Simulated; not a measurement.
# NH₃ (triplet): one geometry, many settings at distance H1–H2 along a hydrogen transfer = 0.693 Å

Aim: run NH₃ (triplet) at one geometry under a spread of methods and options, and see what each costs and gives.

Method: the settings change from run to run; program: unnamed code, Gaussian basis.

6 further runs of the same task are left out: 6 that didn't finish.

### 1 The system

The geometry derives from fragments relaxed apart (PBE0/def2-TZVP) and kept rigid, so it is no stationary point. A hydrogen atom is moved between rigid fragments.

4 atoms, charge 0, spin multiplicity 3.

Atoms are counted from 1 here; the program's logs count them from 0.

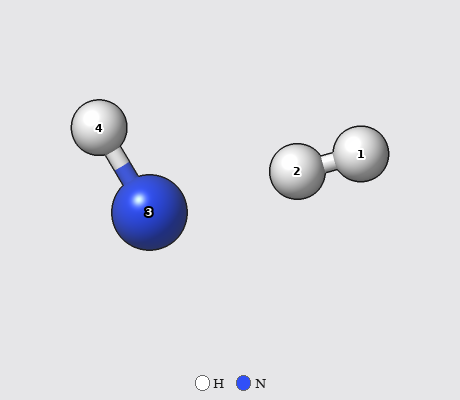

The geometry (hydrogen white, nitrogen blue); atoms are numbered from 1 in the order of the file.

Geometry (Å):

```
atom     x (Å)     y (Å)    z (Å)
  H1  -2.09439   0.05943  0.00000
  H2  -1.40139   0.05943  0.00000
  N3   0.21661   0.05943  0.00000
  H4   0.48569  -0.94479  0.00000
```

### 2 CASSCF(6,6)/6-31G

Contents of in.yaml:

```yaml
crystal:
  periodic: [false, false, false]
  atoms:
    - {symbol: H, position_ang: [-2.094390, 0.059434, 0.000000]}
    - {symbol: H, position_ang: [-1.401390, 0.059434, 0.000000]}
    - {symbol: N, position_ang: [0.216610, 0.059434, 0.000000]}
    - {symbol: H, position_ang: [0.485692, -0.944792, 0.000000]}
basis:
  gaussian: {orbitals: 6-31G}
magnetization: {spin_polarized: false, initial_magnetization: 2}
correlation: {active_space: {window: {electrons: 6, orbitals: 6}}}
output: {forces: true}
```

Started as:

```sh
$ dft run in.yaml --threads 1 --pin off --events-out ev --progress --plain --max-ram 2393MiB
```

Output:

```text
Functional definition: HF
  name "HF"
  cite "Fock, Z. Phys. 61, 126 (1930) doi:10.1007/BF01340294"
  parent pbe
  exchange = exact_x
  correlation = 0
228 factors; integrals over basis functions are off by at most 1.3e-3 eV
mean field evaluation 1: about -1524.0887 eV, gradient 1.0e1 eV
mean field evaluation 2: about -1524.0872 eV, gradient 1.0e1 eV
mean field evaluation 4: about -1524.9250 eV, gradient 9.7e-1 eV
mean field evaluation 8: about -1524.9279 eV, gradient 1.2e-3 eV
mean field -1524.92793696 eV, -56.0400680499 hartree, gradient 4.1e-6 eV, S^2 2.000000; 0 other end points of the search recorded, 0 dependent functions left out
reference -1524.92793696 eV, -56.0400680499 hartree; 6, 4 occupied and 9, 11 virtual orbitals, 228 factors
state -1526.09423035 eV, -56.0829285417 hartree
the calculation of the forces begins
Total energy: -1526.09423035 eV, -56.0829285417 hartree
Atom 0 at    -2.094390     0.059434     0.000000 Å, force    -3.186869    -0.131441    -0.000000 eV/Å
Atom 1 at    -1.401390     0.059434     0.000000 Å, force     1.136461     0.115839    -0.000000 eV/Å
Atom 2 at     0.216610     0.059434     0.000000 Å, force     1.928093     0.904424     0.000000 eV/Å
Atom 3 at     0.485692    -0.944792     0.000000 Å, force     0.122315    -0.888822    -0.000000 eV/Å
Dipole moment:     0.117029    -0.369043    -0.000000 e Å
```

Run time: 0.48 s. Hardware: 1 thread of Intel Xeon Platinum 8259CL at 2.50GHz, shared host.

From the report: 400 determinants; active occupations 1.98, 1.97, 1.00, 1.00, 0.03, 0.02.

### 3 HF/def2-mTZVP

Edit in.yaml of step 2 so:

```diff
@@ -8,5 +8,5 @@
 basis:
-  gaussian: {orbitals: 6-31G}
-magnetization: {spin_polarized: false, initial_magnetization: 2}
-correlation: {active_space: {window: {electrons: 6, orbitals: 6}}}
-output: {forces: true}
+  gaussian: {orbitals: def2-mTZVP}
+magnetization: {spin_polarized: true, initial_magnetization: 2}
+hamiltonian: {xc: hf}
+output: {orbitals: {seedname: orbitals}}
```

The command is unchanged.

Output:

```text
Functional definition: HF
  name "HF"
  cite "Fock, Z. Phys. 61, 126 (1930) doi:10.1007/BF01340294"
  parent pbe
  exchange = exact_x
  correlation = 0
264 factors; integrals over basis functions are off by at most 1.6e-3 eV
mean field evaluation 1: about -1525.1813 eV, gradient 1.0e1 eV
mean field evaluation 2: about -1525.1794 eV, gradient 1.0e1 eV
mean field evaluation 4: about -1526.0396 eV, gradient 1.2e0 eV
mean field evaluation 8: about -1526.0557 eV, gradient 8.7e-4 eV
mean field -1526.05568183 eV, -56.0815119094 hartree, gradient 1.8e-5 eV, S^2 2.019892; 0 other end points of the search recorded, 0 dependent functions left out
reference -1526.05568183 eV, -56.0815119094 hartree; 6, 4 occupied and 22, 24 virtual orbitals, 264 factors
Total energy: -1526.05568183 eV, -56.0815119094 hartree
```

Run time: 0.15 s. Hardware: 1 thread of Intel Xeon Platinum 8259CL at 2.50GHz, shared host.

From the report: ⟨S²⟩ of the determinant 2.020 (pure triplet: 2.00).

### 4 CISDTQ/6-31G

Edit in.yaml of step 3 so:

```diff
@@ -8,5 +8,5 @@
 basis:
-  gaussian: {orbitals: def2-mTZVP}
-magnetization: {spin_polarized: true, initial_magnetization: 2}
-hamiltonian: {xc: hf}
-output: {orbitals: {seedname: orbitals}}
+  gaussian: {orbitals: 6-31G}
+magnetization: {spin_polarized: false, initial_magnetization: 2}
+correlation: {active_space: {ras: {orbitals: [3, 2, 9], electrons: 8, max_holes: 4, max_particles: 4}, fixed_orbitals: true}}
+accuracy: high
```

The command is unchanged.

Output:

```text
Functional definition: HF
  name "HF"
  cite "Fock, Z. Phys. 61, 126 (1930) doi:10.1007/BF01340294"
  parent pbe
  exchange = exact_x
  correlation = 0
341 factors; integrals over basis functions are off by at most 1.2e-8 eV
mean field evaluation 1: about -1524.0887 eV, gradient 1.0e1 eV
mean field evaluation 2: about -1524.0872 eV, gradient 1.0e1 eV
mean field evaluation 4: about -1524.9250 eV, gradient 9.7e-1 eV
mean field evaluation 8: about -1524.9279 eV, gradient 1.2e-3 eV
mean field -1524.92790243 eV, -56.0400667810 hartree, gradient 3.2e-8 eV, S^2 2.000000; 0 other end points of the search recorded, 0 dependent functions left out
reference -1524.92790243 eV, -56.0400667810 hartree; 6, 4 occupied and 9, 11 virtual orbitals, 341 factors
state -1527.67523641 eV, -56.1410294425 hartree
Total energy: -1527.67523641 eV, -56.1410294425 hartree
```

Wall time 1.4 s (1 thread of Intel Xeon Platinum 8259CL at 2.50GHz, shared host).

From the report: 131,936 determinants.

### 5 CASSCF(4,10)/6-31G

Edit in.yaml of step 4 so:

```diff
@@ -10,3 +10,3 @@
 magnetization: {spin_polarized: false, initial_magnetization: 2}
-correlation: {active_space: {ras: {orbitals: [3, 2, 9], electrons: 8, max_holes: 4, max_particles: 4}, fixed_orbitals: true}}
-accuracy: high
+correlation: {active_space: {window: {electrons: 4, orbitals: 10}}}
+output: {forces: true}
```

The command is unchanged.

Output:

```text
Functional definition: HF
  name "HF"
  cite "Fock, Z. Phys. 61, 126 (1930) doi:10.1007/BF01340294"
  parent pbe
  exchange = exact_x
  correlation = 0
228 factors; integrals over basis functions are off by at most 1.3e-3 eV
mean field evaluation 1: about -1524.0887 eV, gradient 1.0e1 eV
mean field evaluation 2: about -1524.0872 eV, gradient 1.0e1 eV
mean field evaluation 4: about -1524.9250 eV, gradient 9.7e-1 eV
mean field evaluation 8: about -1524.9279 eV, gradient 1.2e-3 eV
mean field -1524.92793696 eV, -56.0400680499 hartree, gradient 4.1e-6 eV, S^2 2.000000; 0 other end points of the search recorded, 0 dependent functions left out
reference -1524.92793696 eV, -56.0400680499 hartree; 6, 4 occupied and 9, 11 virtual orbitals, 228 factors
state -1526.13575594 eV, -56.0844545788 hartree
the calculation of the forces begins
Total energy: -1526.13575594 eV, -56.0844545788 hartree
Atom 0 at    -2.094390     0.059434     0.000000 Å, force    -2.432121    -0.140366     0.000000 eV/Å
Atom 1 at    -1.401390     0.059434     0.000000 Å, force     0.305172     0.170746    -0.000000 eV/Å
Atom 2 at     0.216610     0.059434     0.000000 Å, force     1.940430     0.844546    -0.000000 eV/Å
Atom 3 at     0.485692    -0.944792     0.000000 Å, force     0.186520    -0.874926    -0.000000 eV/Å
Dipole moment:     0.134537    -0.363781    -0.000000 e Å
```

Wall time 5.5 s (1 thread of Intel Xeon Platinum 8259CL at 2.50GHz, shared host).

From the report: 2,025 determinants; active occupations 1.97, 1.00, 1.00, 0.03, 0.00, 0.00, 0.00, 0.00, 0.00, 0.00.

### 6 The runs in one table

Where basis and cores are those of an earlier FCI/6-31G run (-1527.6768 eV), and the state is the same kind, the miss against it is given.

```
             level         correlated  functions  energy (eV)  from FCI (meV)    time
 CASSCF(6,6)/6-31G                            15   -1526.0942          1582.6  0.48 s
     HF/def2-mTZVP                            28   -1526.0557                  0.15 s
      CISDTQ/6-31G  outside noble gas         15   -1527.6752             1.6   1.4 s
CASSCF(4,10)/6-31G                            15   -1526.1358          1541.1   5.5 s
```

### 7 What came out

```
quantity                      value
    runs                          4
quickest      HF/def2-mTZVP, 0.15 s
 slowest  CASSCF(4,10)/6-31G, 5.5 s
```

In words: Total energies in different bases, with other cores or another treatment of relativity can't be set against each other. CASSCF(4,10)/6-31G took 37 times as long as HF/def2-mTZVP; the jobs differ in more than the method. Hartree-Fock, CASSCF and CASCI lack dynamic correlation by design.
